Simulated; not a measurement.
## C₃H₂F (charge +1): single-point calculation

The run: single-point calculation of C₃H₂F, charge +1. Method and program: RKS B3LYP-D4/def2-TZVPP.

The geometry comes from this level: PBE0-D4/def2-TZVP.

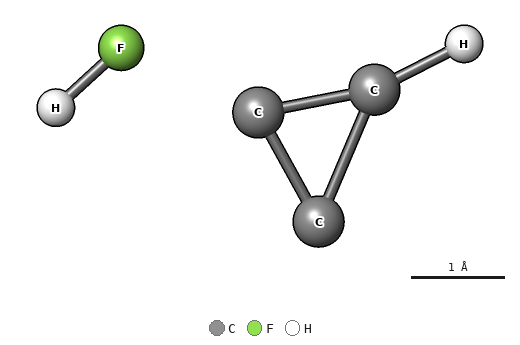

The input geometry (ball-and-stick view, seen on its broad side).

### Input
```yaml
crystal:
  periodic: [false, false, false]
  atoms:
    - {symbol: C, position_ang: [-0.622591, -1.242608, 0.213422]}
    - {symbol: C, position_ang: [-0.087040, -0.042686, -0.052457]}
    - {symbol: C, position_ang: [0.586072, -0.568501, 0.890077]}
    - {symbol: F, position_ang: [-0.212748, 1.279976, -0.997031]}
    - {symbol: H, position_ang: [-0.935391, 1.215674, -1.614183]}
    - {symbol: H, position_ang: [1.312640, -0.758777, 1.670641]}
basis:
  gaussian: {orbitals: def2-TZVPP}
total_charge: 1
hamiltonian: {xc: {name: B3LYP}, dispersion: d4}
```

Hardware: 2 threads of Intel Xeon, 11 GiB of memory available, shared host.

Run as:
```bash
dft run in.yaml --threads 2 --pin off --events-out ev --progress --plain --max-ram 4352MiB
```

### Log
```
Functional definition: B3LYP
  name "B3LYP"
  cite "Stephens, Devlin, Chabalowski & Frisch, J. Phys. Chem. 98, 11623 (1994) doi:10.1021/j100096a001"
  cite "Becke, Phys. Rev. A 38, 3098 (1988) doi:10.1103/PhysRevA.38.3098"
  cite "Lee, Yang & Parr, Phys. Rev. B 37, 785 (1988) doi:10.1103/PhysRevB.37.785"
  cite "Vosko, Wilk & Nusair, Can. J. Phys. 58, 1200 (1980) doi:10.1139/p80-159"
  parameter a0 = 0.2
  parameter ax = 0.72
  parameter ac = 0.81
  exchange = (1 - a0 - ax)*slater_x + ax*b88_x + a0*exact_x
  correlation = (1 - ac)*vwn_rpa_c + ac*lyp_c
814 factors; their error is unknown
mean field evaluation 1: about -5839.0424 eV, gradient 6.8e1 eV
mean field evaluation 2: about -5836.2711 eV, gradient 8.4e1 eV
mean field evaluation 4: about -5846.9716 eV, gradient 5.8e0 eV
mean field evaluation 8: about -5847.0453 eV, gradient 1.5e-1 eV
mean field evaluation 16: about -5847.0569 eV, gradient 3.7e-5 eV
mean field -5847.05687303 eV, -214.8753768064 hartree, gradient 3.7e-5 eV, S^2 0.000000; 0 other end points of the search recorded, 0 dependent functions left out
reference -5847.05706566 eV, -214.8753838853 hartree; 14, 14 occupied and 138, 138 virtual orbitals, 814 factors
Total energy: -5847.16315598 eV, -214.8792826329 hartree
```

### Results in brief

```tsv
quantity	value
outcome	converged
total energy	−5847.1632 eV
mean-field energy	−5847.0571 eV
dispersion energy	−0.1061 eV
SCF solution under orbital rotations	stable
wall time	0.85 s (CPU time 1.5 s)
peak memory	0.24 GiB
```
